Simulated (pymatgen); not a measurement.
# MnCoO₃: X-ray and neutron lines compared

MnCoO₃ in the trigonal space group R3̄, a = 4.926 Å and c = 13.734 Å (computed by DFT). The two patterns below are simulations from the same structure, for Cu Kα radiation (1.5418 Å) and neutrons of 1 Å (without magnetic scattering). The axis d doesn’t depend on the wavelength, so lines of the same planes stand at the same place.

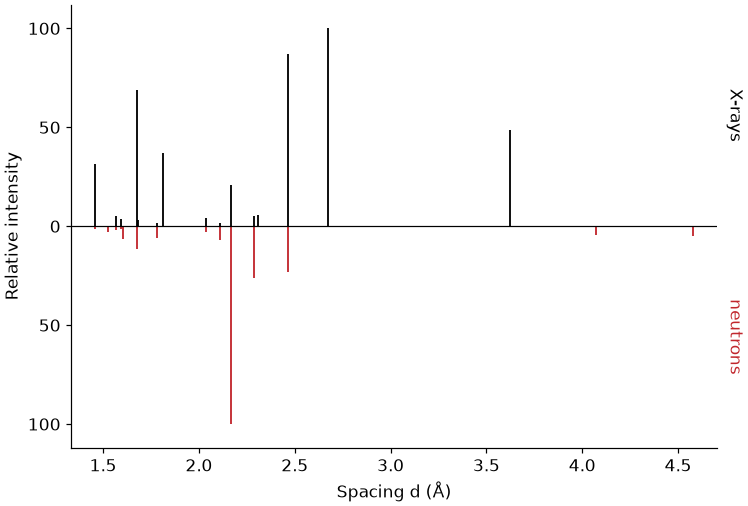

In the range that both cover, (104) (d = 2.675 Å) is the strongest line with X-rays and (21̄3) (d = 2.169 Å) with neutrons. (21̄3) goes from 21 % with X-rays to 100 % with neutrons. (110) goes from 87 % with X-rays to 23 % with neutrons. X-rays scatter from electrons, so Co with 27 of them outweighs O with 8, and the atoms' scattering falls off towards small d. Neutrons scatter from nuclei, without such a fall-off, and with scattering lengths that have nothing to do with the number of electrons: 2.5 fm for Co, −3.7 fm for Mn and 5.8 fm for O. The negative sign of Mn means a phase opposite to that of the other nuclei. Both patterns are scaled to their strongest line in the range shown; lines under about 1 % are missing. The structure is taken as given: this run doesn't tell whether it is the form that the compound takes at room conditions.

Measured cost of the runs behind these results (pymatgen, MnCoO3), all on 1 thread of Arm Neoverse V2, shared host:

| run | wall time |
| --- | --- |
| X-ray powder pattern | 1.2 s |
| neutron powder pattern | 1.2 s |
